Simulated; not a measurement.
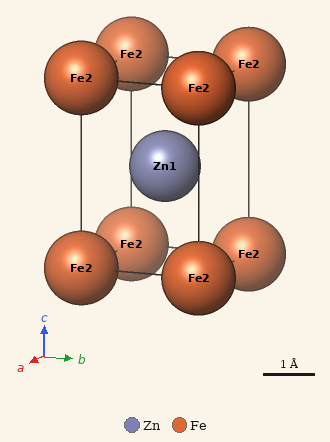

The structure as given in the input (spheres-only view of the cell of the calculation, seen slightly off an axis; atoms are numbered from 1 in the order of the input).

**Run report: ZnFe, single-point calculation**

- system: ZnFe (2 atoms in the cell)
- method: DFT, r2SCAN, PAW with the program's default frozen-core files, scalar-relativistic, no spin polarisation

The structure derives from a Materials Project entry. It belongs to a series of runs on one base structure; here: no spin polarisation, PAW files. Figures and captions count atoms from 1; the log counts them from 0 in places.

**The input**
```yaml
crystal:
  lattice:
    - [2.54160215, 0.0, 0.0]
    - [0.0, 2.54160215, 0.0]
    - [0.0, 0.0, 3.87015134]
  atoms:
    - { symbol: Zn, position: [0.5, 0.5, 0.5] }
    - { symbol: Fe, position: [0.0, 0.0, 0.0] }
kpoints:
  mp_grid: { grid: [11, 11, 8] }
scf:
  occupations: { method: fermi_dirac, width: 0.08 }
  lower_state_search: "off"
hamiltonian:
  xc: r2scan
  pseudopotentials: { kind: paw }
output:
  forces: true
  stress: true
  eigenvalues: true
  write_density: true
  write_potential: true
  elf: true
  volumetric_format: npy
```

Launch command:
```bash
dft run input.yaml --threads 1 --pin off --max-ram 3072MiB --backend cpu --events-out ev --progress --plain --runs-dir out
```

**Log**
```
Engine: dft, aarch64-unknown-linux-gnu
Pseudopotentials: kind: paw
Pseudopotential: Zn, paw, valence charge 12, recommended cutoff 500 eV (meta_gga), Zn.paw
Pseudopotential: Fe, paw, valence charge 16, recommended cutoff 500 eV (meta_gga), Fe.paw
Functional definition: r2SCAN
  parameter k0 = 0.174
  parameter k1 = 0.065
  parameter a1 = 4.9479
  exchange = r2scan_x(k0 = k0, k1 = k1, a1 = a1)
  correlation = r2scan_c
Crystal: 2 atoms, lattice volume = 25.000 Å³
Basis set: ecut = 500 eV, 651 PW (Γ), exchange–correlation on 80×80×120 points (64 copies of the dense FFT grid, shifted against one another)
Bands: 18, of which v1, the nominal top of the filled ones, is band 14 counted from 1 (13 counted from 0)
Symmetry: 16 space group operations
Space group: P4/mmm (ITA 123), of the structure as read, at distance tolerance 2.9e-5 Å
k-points: 105 of 968
Non-local potential: Zn, projectors of the file, l = 0: 2, l = 1: 2, l = 2: 3, l = 3: 1
Non-local potential: Fe, projectors of the file, l = 0: 3, l = 1: 2, l = 2: 3, l = 3: 1
PAW form: soft (Blöchl's): semilocal exchange-correlation on the pseudo side does not see the compensation charge
PAW frozen core: Zn, regenerated for the run's functional (the file was generated under x = pbe(κ = 0.804, μ = 0.2195149727645171), c = pbe(β = 0.06672455060314922))
PAW frozen core: Fe, regenerated for the run's functional (the file was generated under x = pbe(κ = 0.804, μ = 0.2195149727645171), c = pbe(β = 0.06672455060314922))
PAW one-centre angular grid: Zn, 590 points (default); XC on 261 of its mesh's 2673 points in the sphere
PAW one-centre angular grid: Fe, 590 points (default); XC on 160 Gauss nodes
Initial density: superposition of atomic densities (neutral atoms: chi_scale 0, normalization atom), corrected by the library's trained network
Initial wavefunctions: pseudopotential atomic-orbital guess
Functional: x = r2scan, c = r2scan; τ floored in thin density (d = 2e-4 eV/Å³)
SCF iter   1: F=-7810.246793 eV  HF=-7810.269229 eV  |F-HF|=2.24e-2  |Δ(HF+E_count)|=         —  Δρ=2.16e-2  dr2=6.43e-2  dr2_τ=2.91e-2  ethr=1.77e-3  ⟨swp⟩=5.5  Hψ=9147  notcnv=0
preconditioner: auto → none  [metal: Δε(μ)=0.001 eV  Ē_g=9.486 eV  σ=0.080 eV  W_gap=0.00  n_scr=6 (ndim 8)  ℏωp=33.2 eV  f_vac=0.000  D(μ)=4.81/eV (n_scr^D=90)  sad-step TF]
SCF iter   2: F=-7810.260773 eV  HF=-7810.316511 eV  |F-HF|=5.57e-2  |Δ(HF+E_count)|=   4.73e-2  Δρ=1.77e-2  dr2=5.69e-2  dr2_τ=6.54e-4  ethr=2.30e-4  ⟨swp⟩=2.4  Hψ=4664  notcnv=0
SCF iter   3: F=-7810.288080 eV  HF=-7810.310940 eV  |F-HF|=2.29e-2  |Δ(HF+E_count)|=   5.57e-3  Δρ=1.02e-2  dr2=2.28e-2  dr2_τ=1.84e-4  ethr=2.03e-4  ⟨swp⟩=2.5  Hψ=3505  notcnv=0
SCF iter   4: F=-7810.308330 eV  HF=-7810.308260 eV  |F-HF|=6.93e-5  |Δ(HF+E_count)|=   2.68e-3  Δρ=3.49e-3  dr2=8.83e-4  dr2_τ=4.92e-5  ethr=8.13e-5  ⟨swp⟩=2.0  Hψ=3378  notcnv=0
SCF iter   5: F=-7810.308471 eV  HF=-7810.308497 eV  |F-HF|=2.59e-5  |Δ(HF+E_count)|=   2.36e-4  Δρ=1.60e-3  dr2=1.86e-4  dr2_τ=1.34e-5  ethr=3.15e-6  ⟨swp⟩=2.4  Hψ=3305  notcnv=0
SCF iter   6: F=-7810.308576 eV  HF=-7810.308565 eV  |F-HF|=1.09e-5  |Δ(HF+E_count)|=   6.84e-5  Δρ=5.88e-4  dr2=1.50e-5  dr2_τ=1.69e-6  ethr=6.64e-7  ⟨swp⟩=2.1  Hψ=3504  notcnv=0
SCF iter   7: F=-7810.308573 eV  HF=-7810.308575 eV  |F-HF|=1.58e-6  |Δ(HF+E_count)|=   9.21e-6  Δρ=1.99e-4  dr2=3.75e-6  dr2_τ=7.50e-8  ethr=5.36e-8  ⟨swp⟩=2.8  Hψ=3301  notcnv=0
SCF iter   8: F=-7810.308575 eV  HF=-7810.308575 eV  |F-HF|=1.47e-7  |Δ(HF+E_count)|=   9.26e-7  Δρ=5.20e-5  dr2=2.86e-7  dr2_τ=3.33e-9  ethr=1.34e-8  ⟨swp⟩=2.4  Hψ=2801  notcnv=0
SCF iter   9: F=-7810.308575 eV  HF=-7810.308576 eV  |F-HF|=5.73e-8  |Δ(HF+E_count)|=   4.07e-8  Δρ=1.96e-5  dr2=6.61e-8  dr2_τ=1.10e-9  ethr=3.57e-10  ⟨swp⟩=9.1  Hψ=14009  notcnv=0
SCF 1 converged in 9 iterations: F = -7810.308575 eV  dr2 = 6.61e-8
  greatest PAW one-centre occupation: 1.002 electrons in one spin orbital (limit 2), on the Fe atom at site 1 (counted from 0), in its partial waves of l = 1
SCF converged after 9 iterations
Free energy (F): -7810.308575 eV
Harris-Foulkes:  -7810.308576 eV  (|F-HF|=5.73e-8)
Internal energy: -7810.211207 eV  (E = F + TS)
E sigma→0 (E₀):  -7810.259891 eV
Entropy (-TS):   -0.097368 eV (-48.684 meV/atom)
Fermi energy:    14.840009 eV
--- Per-component energies (eV) ---
  E_band       = -189.922524
  E_kinetic    = 482.566045
  E_local      = -3664.991444  (includes V_loc(G=0)·N_el)
  E_nonlocal   = 833.792395
  E_hartree    = 1544.070543
  E_xc         = -238.060808
  E_vxc        = -223.284008  (∫ρ·V_xc dr)
  E_paw        = -3222.305153  (= ΣΔE_a)
  E_vpaw       = -721.521889  (= ΣTr[D̂ρ^β])
  E_aug_tail   = 0.000200  (compensation charges beyond the density's cutoff)
  E_vtau       = 15.366131  (kinetic-family band-sum trace: ∫τ·v_τ [+ j·A + Jᵃ·Aᵃ] dr)
  E_ewald      = -3544.810892
  E_core_change = -0.472094  (= ΣΔE_core)
  E_smearing   = -0.097368  (= −TS)
  E_closure    = -0.000000  (closes the sum)
  Σ components = -7810.308575   (vs F -7810.308575, Δ=0.00e0)
--- Forces (eV/Å), atoms counted from 1 ---
  atom   1  Zn     0.00000000    -0.00000000     0.00000000
  atom   2  Fe    -0.00000000     0.00000000     0.00000000
  max |Σ_I F_I| component: 3.16e-30 eV/Å
--- Stress (GPa, compression-positive) ---
      -11.914428       0.000000       0.000000
        0.000000     -11.914428       0.000000
        0.000000       0.000000     -10.305191
  P = ⅓ Tr σ = -11.3780 GPa (-113.780 kbar)
--- Band table (eV; the first three rows and the last of 105) ---
  k-point 0: bands = ["-75.0727", "-39.7277", "-39.7277", "-39.6888", "4.5212", "6.6437", "6.8765", "7.8223", "7.8223", "8.0500", "12.3358", "12.4160", "14.6260", "15.0413", "15.0413", "15.4976", "20.8189", "28.4030"]
  k-point 1: bands = ["-75.0727", "-39.7277", "-39.7277", "-39.6891", "4.6807", "6.6496", "6.9070", "7.8266", "7.8266", "8.0506", "12.0248", "12.3262", "14.1968", "15.0090", "15.0090", "15.4965", "21.9041", "28.6508"]
  k-point 2: bands = ["-75.0727", "-39.7277", "-39.7277", "-39.6898", "5.1272", "6.6639", "7.0129", "7.8370", "7.8370", "8.0518", "10.8321", "12.3028", "13.7491", "14.9320", "14.9320", "15.4938", "24.3430", "29.3579"]
  k-point 104: bands = ["-75.0262", "-39.9194", "-39.9191", "-39.6456", "6.6749", "7.1951", "7.2109", "7.8920", "8.3382", "11.5258", "12.2970", "12.4982", "14.6574", "15.8679", "19.1315", "20.3057", "20.4880", "21.4577"]
```

**File rho_z.tsv**
```
# z_ang	rho[e/angstrom^3]
# format = dft-planar-average/11
# lattice	2.541602150	0.000000000	0.000000000
# lattice	0.000000000	2.541602150	0.000000000
# lattice	0.000000000	0.000000000	3.870151340
# sites	2
# site	30	1.270801075	1.270801075	1.935075670
# site	26	0.000000000	0.000000000	0.000000000
0.000000	3.006114e0
0.129005	2.723494e0
0.258010	2.058449e0
0.387015	1.353783e0
0.516020	8.229567e-1
0.645025	5.017632e-1
0.774030	3.471331e-1
0.903035	2.930080e-1
1.032040	2.844527e-1
1.161045	3.096112e-1
1.290050	3.768805e-1
1.419055	5.251830e-1
1.548061	8.519587e-1
1.677066	1.446690e0
1.806071	2.155053e0
1.935076	2.492817e0
2.064081	2.155053e0
2.193086	1.446690e0
2.322091	8.519587e-1
2.451096	5.251830e-1
2.580101	3.768805e-1
2.709106	3.096112e-1
2.838111	2.844527e-1
2.967116	2.930080e-1
3.096121	3.471331e-1
3.225126	5.017632e-1
3.354131	8.229567e-1
3.483136	1.353783e0
3.612141	2.058449e0
3.741146	2.723494e0
```

**File v_z.tsv**
```
# z_ang	v_es[eV]	v_tot[eV]
# format = dft-planar-average/11
# xc	r2scan
# density_cutoff_ev	2000
# datasets	Zn=:simpson_from_first_knot:soft:shift=0	Fe=:simpson_from_first_knot:soft:shift=0
# lattice	2.541602150	0.000000000	0.000000000
# lattice	0.000000000	2.541602150	0.000000000
# lattice	0.000000000	0.000000000	3.870151340
# sites	2
# site	30	1.270801075	1.270801075	1.935075670
# site	26	0.000000000	0.000000000	0.000000000
0.000000	-4.918880e-1	-1.616803e1
0.129005	-1.782120e-2	-1.546470e1
0.258010	1.389229e0	-1.343059e1
0.387015	3.645962e0	-1.027169e1
0.516020	6.483621e0	-6.521402e0
0.645025	9.429214e0	-2.768270e0
0.774030	1.188236e1	3.028812e-1
0.903035	1.333504e1	2.018758e0
1.032040	1.328991e1	1.977033e0
1.161045	1.186083e1	4.431815e-1
1.290050	9.705663e0	-2.143133e0
1.419055	7.354095e0	-5.245643e0
1.548061	5.128422e0	-8.356587e0
1.677066	3.277585e0	-1.099057e1
1.806071	2.064047e0	-1.266852e1
1.935076	1.642205e0	-1.327337e1
2.064081	2.064047e0	-1.266852e1
2.193086	3.277585e0	-1.099057e1
2.322091	5.128422e0	-8.356587e0
2.451096	7.354095e0	-5.245643e0
2.580101	9.705663e0	-2.143133e0
2.709106	1.186083e1	4.431815e-1
2.838111	1.328991e1	1.977033e0
2.967116	1.333504e1	2.018758e0
3.096121	1.188236e1	3.028812e-1
3.225126	9.429214e0	-2.768270e0
3.354131	6.483621e0	-6.521402e0
3.483136	3.645962e0	-1.027169e1
3.612141	1.389229e0	-1.343059e1
3.741146	-1.782120e-2	-1.546470e1
```

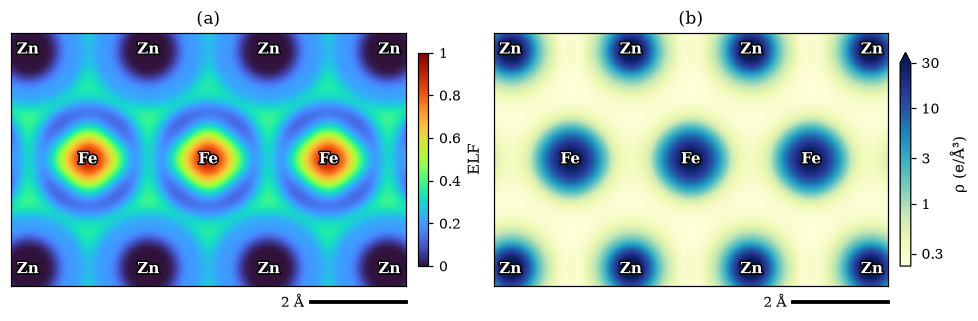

(a) electron localisation function; (b) valence pseudo-density on the (101) plane of the conventional cell. The plane passes through Zn and Fe nuclei. Zn–Zn (2.54 Å): the density is about 0.3 e/Å³ at the midpoint, with its minimum of 0.26 e/Å³ about 1.1 Å from Zn; the ELF is about 0.25 at the midpoint; no localised pair between them. Fe–Fe (2.54 Å): ρ at the midpoint is about 0.33 e/Å³; the ELF is about 0.30 at the midpoint (no localised pair between them). Zn–Fe (2.64 Å): ρ is about 0.26 e/Å³ halfway; the ELF is about 0.30 at the midpoint; no localised pair between them. Away from the nuclei the density in this plane falls to 0.22 e/Å³ at its lowest. The strong features right at Fe lie inside the PAW spheres (semicore, d or f shells) and say nothing about bonding. The fields are those of the smooth PAW valence density.

**Key numbers**

| quantity | value |
| --- | --- |
| outcome | converged |
| space group (tolerance 0.01 Å) | P4/mmm (123) |
| electrons treated | 28 |
| free energy | −7810.3086 eV |
| Fermi energy | 14.840 eV |
| pressure | −11.38 GPa |
| largest force (length of the vector) | under 0.001 eV/Å |
| hardware | 1 thread of Arm Neoverse V1, 24 GiB of memory available, shared host |
| wall time | 10 s |
| peak memory | 0.39 GiB |

The run has no spin polarisation, so a magnetic state may lie lower. The cell is under a tension of 11.4 GPa at this level, so it is not at its equilibrium volume.
